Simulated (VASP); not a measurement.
**FeI2: structure and properties in VASP**

What structure does FeI2 take at this level, and what are its properties? The steps: magnetic order: ferromagnetic, magnetic order: antiferromagnetic, q = (0, 0, 1/2), magnetic order: antiferromagnetic, q = (1/2, 1/2, 1/2), magnetic order: antiferromagnetic, q = (1/2, 1/2, 0), the orders side by side, relaxing cell and atoms (r2SCAN), second relaxation, single point with fields (r2SCAN), bands along the symmetry lines (r2SCAN), total and projected DOS (r2SCAN), electric field gradients (r2SCAN), volume scan with r2SCAN, fit for r2SCAN and ionic relaxation at fixed cell (r2SCAN), changed input. The start is a cell from a database of measured crystal structures.

Main program and level: VASP 6.6.1; r2SCAN, spin-polarised from a ferromagnetic start (one magnetic atom a cell); plane waves and PAW (Fe, I), in the first sound run; inputs show where later runs differ.

The database entry behind the starting cell has ideal inner coordinates that were not refined, so it need not match the best structure at ambient conditions.

### 1. The starting structure

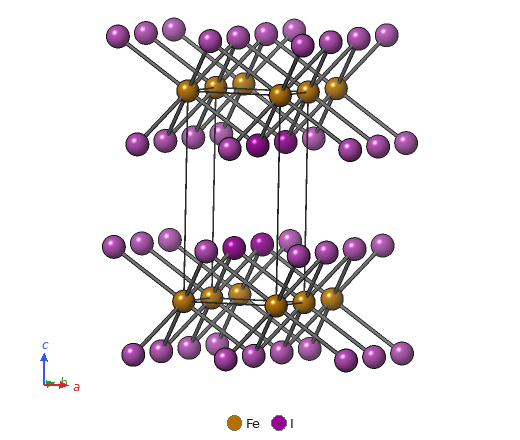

Start, viewed slightly off an axis; iron orange, iodine purple. 1×2×1 cells are drawn. Some periodic images of atoms are drawn too.

Structure file:

```cif
data_structure
_symmetry_space_group_name_H-M 'P 1'
_symmetry_Int_Tables_number 1
_cell_length_a 4.0400
_cell_length_b 4.0400
_cell_length_c 6.7500
_cell_angle_alpha 90.000
_cell_angle_beta 90.000
_cell_angle_gamma 120.000
_cell_volume 95.41
loop_
_atom_site_label
_atom_site_type_symbol
_atom_site_fract_x
_atom_site_fract_y
_atom_site_fract_z
_atom_site_occupancy
Fe1 Fe 0.00000 0.00000 0.00000 1
I2 I 0.33333 0.66667 0.25000 1
I3 I 0.66667 0.33333 0.75000 1
```

### 2. Magnetic order: ferromagnetic

The properties of a magnet depend on its order, so a few collinear patterns are compared first on the cell as listed, beginning with all moments parallel. r2SCAN adds the kinetic-energy density, costs more than a GGA and is run with LASPH.

INCAR

```
SYSTEM = FeI2
PREC = Accurate
ENCUT = 400
EDIFF = 1E-06
NELM = 100
ISMEAR = 0
SIGMA = 0.05
LREAL = .FALSE.
ALGO = Normal
METAGGA = R2SCAN
LASPH = .TRUE.
NBANDS = 20
ISPIN = 2
MAGMOM = 3 0 0
LMAXMIX = 4
LORBIT = 11
LWAVE = .FALSE.
LCHARG = .FALSE.
KPAR = 8
ISIF = 2
```

POSCAR

```
FeI2
1.0
    4.0400000000      0.0000000000      0.0000000000
   -2.0200000000      3.4987426313      0.0000000000
    0.0000000000      0.0000000000      6.7500000000
Fe I
1 2
Direct
    0.0000000000      0.0000000000      0.0000000000
    0.3333333333      0.6666666667      0.2500000000
    0.6666666667      0.3333333333      0.7500000000
```

KPOINTS

```
Automatic mesh
0
Gamma
6 6 4
0 0 0
```

PAW data sets: Fe and I (PBE family, release 64).

Run with:

```console
mpirun -np 8 vasp_std
```

The log of the run:

```text
[banner, memory and clock lines left out]
running    8 mpi-ranks, on    1 nodes
 distrk:  each k-point on    1 cores,    8 groups
 distr:  one band on    1 cores,    1 groups

 POSCAR found type information on POSCAR FeI
 POSCAR found :  2 types and       3 ions
|                                                                             |
|           W    W    AA    RRRRR   N    N  II  N    N   GGGG   !!!           |
|           W    W   A  A   R    R  NN   N  II  NN   N  G    G  !!!           |
|           W    W  A    A  R    R  N N  N  II  N N  N  G       !!!           |
|           W WW W  AAAAAA  RRRRR   N  N N  II  N  N N  G  GGG   !            |
|           WW  WW  A    A  R   R   N   NN  II  N   NN  G    G                |
|           W    W  A    A  R    R  N    N  II  N    N   GGGG   !!!           |
|                                                                             |
|     For optimal performance we recommend to set                             |
|       NCORE = 2 up to number-of-cores-per-socket                            |
|     NCORE specifies how many cores store one orbital (NPAR=cpu/NCORE).      |
|     This setting can greatly improve the performance of VASP for DFT.       |
|     The default, NCORE=1 might be grossly inefficient on modern             |
|     multi-core architectures or massively parallel machines. Do your        |
|     Unfortunately you need to use the default for GW and RPA                |
|     calculations (for HF NCORE is supported but not extensively tested      |
|     yet).                                                                   |
|                                                                             |

|                                                                             |
|               ----> ADVICE to this user running VASP <----                  |
|                                                                             |
|     You enforced a specific xc type in the INCAR file but a different       |
|     [... a line on the potential file left out ...]
|     I HOPE YOU KNOW WHAT YOU ARE DOING!                                     |
|                                                                             |

 LDA part: xc-table for (None), standard interpolation
 POSCAR, INCAR and KPOINTS ok, starting setup
 FFT: planning ... GRIDC
 FFT: planning ... GRID_SOFT
 FFT: planning ... GRID
 WAVECAR not read
 entering main loop
       N       E                     dE             d eps       ncg     rms          rms(c)
DAV:   1     0.664695157032E+02    0.66470E+02   -0.74278E+03  1928   0.773E+02
DAV:   2    -0.583099461402E+02   -0.12478E+03   -0.11666E+03  1996   0.185E+02
DAV:   3    -0.684463190440E+02   -0.10136E+02   -0.10004E+02  2576   0.626E+01
DAV:   4    -0.687184743541E+02   -0.27216E+00   -0.27192E+00  2452   0.107E+01
DAV:   5    -0.687244870479E+02   -0.60127E-02   -0.60123E-02  2508   0.159E+00    0.137E+01
DAV:   6    -0.667999335626E+02    0.19246E+01   -0.29318E+01  2300   0.739E+01    0.322E+01
DAV:   7    -0.641003196496E+02    0.26996E+01   -0.14902E+01  2260   0.616E+01    0.838E+00
DAV:   8    -0.641563372425E+02   -0.56018E-01   -0.10141E+00  2632   0.129E+01    0.414E+00
DAV:   9    -0.641289361556E+02    0.27401E-01   -0.42786E-01  2764   0.106E+01    0.226E+00
DAV:  10    -0.642877464137E+02   -0.15881E+00   -0.12057E+00  2948   0.585E+00    0.260E+00
DAV:  11    -0.643051394391E+02   -0.17393E-01   -0.44839E-02  2424   0.202E+00    0.226E+00
DAV:  12    -0.643245479289E+02   -0.19408E-01   -0.43762E-02  2416   0.271E+00    0.141E+00
DAV:  13    -0.643337692763E+02   -0.92213E-02   -0.34464E-02  2604   0.349E+00    0.402E-01
DAV:  14    -0.643354881191E+02   -0.17188E-02   -0.96102E-03  2932   0.130E+00    0.292E-01
DAV:  15    -0.643354533502E+02    0.34769E-04   -0.10915E-03  2508   0.294E-01    0.273E-01
DAV:  16    -0.643355868160E+02   -0.13347E-03   -0.16337E-04  2280   0.122E-01    0.149E-01
DAV:  17    -0.643357165954E+02   -0.12978E-03   -0.69651E-04  2488   0.498E-01    0.654E-02
DAV:  18    -0.643357272301E+02   -0.10635E-04   -0.10316E-04  2464   0.118E-01    0.272E-02
DAV:  19    -0.643357236440E+02    0.35861E-05   -0.11355E-05  2548   0.653E-02    0.785E-03
DAV:  20    -0.643357240969E+02   -0.45288E-06   -0.22395E-06  1856   0.150E-02
   1 F= -.64335724E+02 E0= -.64335724E+02  d E =-.668621E-18  mag=     4.0001
```

Run time: 2.3 min. Hardware: 8 MPI ranks of AMD EPYC 7R43, shared host; peak memory 1.9 GiB.

Lines that name or quote the potential files are left out of all logs, and their timing lines are given in words.

From OUTCAR (step 2):

```text
ion  position               nearest neighbor table
   1  0.000  0.000  0.000-   2 2.88   3 2.88   3 2.88   2 2.88   3 2.88   2 2.88
   2  0.333  0.667  0.250-   1 2.88   1 2.88   1 2.88
   3  0.667  0.333  0.750-   1 2.88   1 2.88   1 2.88

  LATTYP: Found a hexagonal cell.
 ALAT       =     4.0400000000
 C/A-ratio  =     1.6707920792

 Subroutine GETGRP returns: Found 12 space group operations
 (whereof 12 operations were pure point group operations)

The static configuration has the point symmetry D_3d.

 Found     24 irreducible k-points:

   k-points           NKPTS =     24   k-points in BZ     NKDIM =     24   number of bands    NBANDS=     20

   dimension x,y,z NGX =    28 NGY =   28 NGZ =   48
   dimension x,y,z NGXF=    56 NGYF=   56 NGZF=   96

   ENCUT  =  400.0 eV  29.40 Ry    5.42 a.u.   6.59  6.59 11.01*2*pi/ulx,y,z

   NELECT =      22.0000    total number of electrons

 k-points in reciprocal lattice and weights: Automatic mesh
   0.00000000  0.00000000  0.00000000       0.007
   0.16666667 -0.00000000  0.00000000       0.042
   0.33333333  0.00000000  0.00000000       0.042
   0.50000000  0.00000000  0.00000000       0.021
   0.16666667  0.16666667  0.00000000       0.042
   0.33333333  0.16666667  0.00000000       0.083
   0.33333333  0.33333333  0.00000000       0.014
   0.00000000  0.00000000  0.25000000       0.014
   0.16666667 -0.00000000  0.25000000       0.042
[...]
0.33333333  0.16666667  0.50000000       0.083
   0.33333333  0.33333333  0.50000000       0.014

 average (electrostatic) potential at core
       1 -51.2895       2 -96.9530       3 -96.9530

 E-fermi :   4.0161

 spin component 1
 k-point     1 :       0.0000    0.0000    0.0000
  band No.  band energies     occupation
    ...
      9       2.5647      1.00000
     10       2.6466      1.00000
     11       2.6467      1.00000
     12       3.0422      1.00000
     13       3.0422      1.00000
     14       7.0373      0.00000
     15       8.3434      0.00000
     16      10.1594      0.00000
     17      10.1595      0.00000
     18      11.8762      0.00000
    ...

 k-point     2 :       0.1667   -0.0000    0.0000
  band No.  band energies     occupation
    ...
      9       1.6244      1.00000
     10       2.1010      1.00000
     11       2.1831      1.00000
     12       2.7950      1.00000
     13       3.1185      1.00000
     14       7.8423      0.00000
     15       8.9514      0.00000
     16       9.7731      0.00000
     17      10.5114      0.00000
     18      11.2891      0.00000
    ...

 k-point     3 :       0.3333    0.0000    0.0000
  band No.  band energies     occupation
    ...
      9       0.7690      1.00000
     10       1.4126      1.00000
     11       1.5105      1.00000
     12       2.6442      1.00000
     13       3.0776      1.00000
     14       7.1451      0.00000
     15       8.9352      0.00000
     16       9.5280      0.00000
     17      10.3597      0.00000
     18      11.0215      0.00000
    ...

 k-point     4 :       0.5000    0.0000    0.0000
  band No.  band energies     occupation
    ...
      9       0.4309      1.00000
     10       1.1299      1.00000
     11       1.1987      1.00000
     12       2.4207      1.00000
     13       3.0408      1.00000
     14       6.7042      0.00000
     15       8.7098      0.00000
     16       9.1195      0.00000
     17      10.1316      0.00000
     18      11.2559      0.00000
    ...

 k-point     5 :       0.1667    0.1667    0.0000
  band No.  band energies     occupation
    ...
      9       0.7589      1.00000
     10       1.4931      1.00000
     11       2.1051      1.00000
     12       2.3608      1.00000
     13       2.8949      1.00000
     14       7.6951      0.00000
     15       9.6496      0.00000
     16      10.0782      0.00000
     17      10.5338      0.00000
     18      10.6097      0.00000
    ...

 k-point     6 :       0.3333    0.1667    0.0000
  band No.  band energies     occupation
    ...
      9       0.4018      1.00000
     10       1.1808      1.00000
     11       1.3180      1.00000
     12       2.1931      1.00000
     13       2.5134      1.00000
     14       6.8932      0.00000
     15       9.7808      0.00000
     16       9.8855      0.00000
     17      10.3162      0.00000
     18      11.3196      0.00000
    ...

  Total       -0.2741581     -0.2741581     -0.9160542      0.0000000     -0.0000000      0.0000000
  in kB       -4.6037804     -4.6037804    -15.3827730      0.0000000     -0.0000000      0.0000000
  external PRESSURE =      -8.1967780 kB  Pullay stress =       0.0000000 kB

  energy-cutoff  :      400.00
  volume of cell :       95.41
      direct lattice vectors                 reciprocal lattice vectors
     4.040000000  0.000000000  0.000000000     0.247524752  0.142908482  0.000000000
    -2.020000000  3.498742631  0.000000000     0.000000000  0.285816965  0.000000000
     0.000000000  0.000000000  6.750000000     0.000000000  0.000000000  0.148148148

 POSITION                                       TOTAL-FORCE (eV/Angst)
 -----------------------------------------------------------------------------------
      0.00000      0.00000      0.00000        -0.000000      0.000000      0.000000
     -0.00000      2.33250      1.68750         0.000000     -0.000000     -0.548225
      2.02000      1.16625      5.06250        -0.000000      0.000000      0.548225
 -----------------------------------------------------------------------------------
    total drift:                               -0.000000     -0.000000     -0.000000

  FREE ENERGIE OF THE ION-ELECTRON SYSTEM (eV)
  ---------------------------------------------------
  free  energy   TOTEN  =       -64.3357240969 eV

  energy  without entropy=      -64.3357240969  energy(sigma->0) =      -64.33572410

 total charge
# of ion       s       p       d       tot
------------------------------------------
    1        0.268   0.252   6.006   6.526
    2        1.512   2.820   0.021   4.352
    3        1.512   2.820   0.021   4.352
--------------------------------------------------
tot          3.291   5.892   6.048  15.231

 magnetization (x)
# of ion       s       p       d       tot
------------------------------------------
    1        0.034   0.019   3.482   3.535
    2        0.009   0.118   0.001   0.128
    3        0.009   0.118   0.001   0.128
--------------------------------------------------
tot          0.053   0.255   3.484   3.792

[... 6 further parts left out ...]
```

The gap is read on the k-mesh alone, so it is an upper bound where the band edges lie off the mesh. The PAW data sets were made with PBE, which is usual practice but a small mismatch for other functionals.

Numbers from this step:

| Property | Result |
| --- | --- |
| SCF cycles | 20 |
| electrons | 22 |
| bands | 20 |
| irreducible k-points | 24 |
| symmetry operations | 12 |
| free energy (TOTEN) | -64.3357 eV |
| Fermi energy | 4.016 eV |
| pressure | -0.8197 GPa |
| moment of the cell, from the last line of the log | 4.000 μB |
| metallic | no |
| valence top at k | 0.1667, 0.1667, 0.5 |
| conduction bottom at k | 0.3333, 0.1667, 0 |
| least direct gap at k | 0.1667, 0.1667, 0.5 |
| gap on the k-mesh | 0.6476 eV |
| least direct gap on the k-mesh | 0.6880 eV |

Spin moment in the PAW sphere by atom:

```
atom  spin moment in the PAW sphere (μB)
 Fe1                                3.54
  I2                                0.13
  I3                                0.13
```

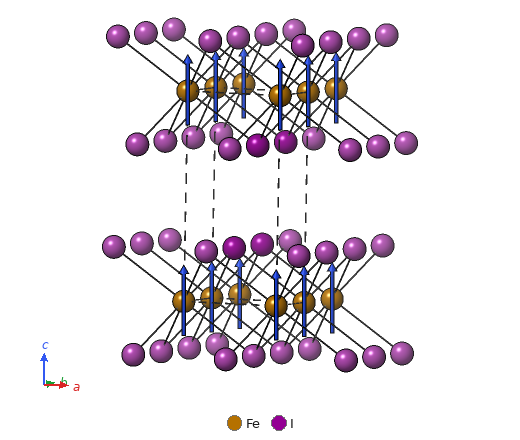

Spin moment in the PAW sphere as arrows, the longest 3.54 μB. Up and down stand for the sign. Arrows give size and sign along the axis of quantisation, drawn up and down the page. 1×2×1 cells are drawn. Some periodic images of atoms are drawn too.

Force by atom:

```
atom  x (eV/Å)  y (eV/Å)  z (eV/Å)   size
 Fe1     0.000     0.000     0.000  0.000
  I2     0.000     0.000    -0.548  0.548
  I3     0.000     0.000     0.548  0.548
```

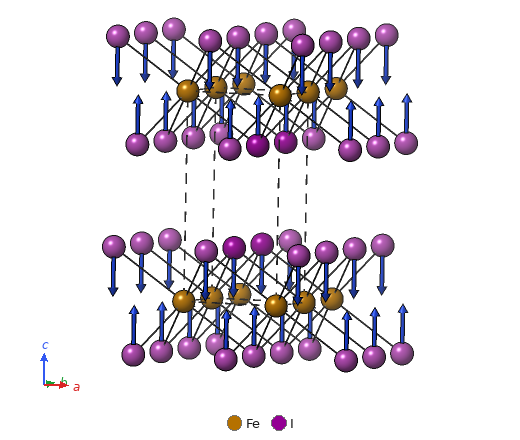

Force as arrows, the longest 0.548 eV/Å. 1×2×1 cells are drawn. Some periodic images of atoms are drawn too.

The run ends ferromagnetic with a largest moment of 3.54 μB, and the mesh shows a gap of 0.65 eV.

(Part 1 of 9 ends here.)

[Lines on the potential files, build, host, timing and source positions are cut from VASP's logs without a mark.]

[Logs are printed without paths, hosts, clocks, repeated set-up lines and the standing remarks that a program may print on its own settings, such as how far it seeks lower states.]

[Hosts, paths, dates, database ids (printed as entryN), source tags and the programs' standing remarks are cut or masked in the printed files.]

[A measured line is paired with the nearest computed mode of its activity, which favours agreement.]

[In band tables of VASP the shares of atoms and orbitals are scaled to a sum of 1 inside the atoms' spheres.]
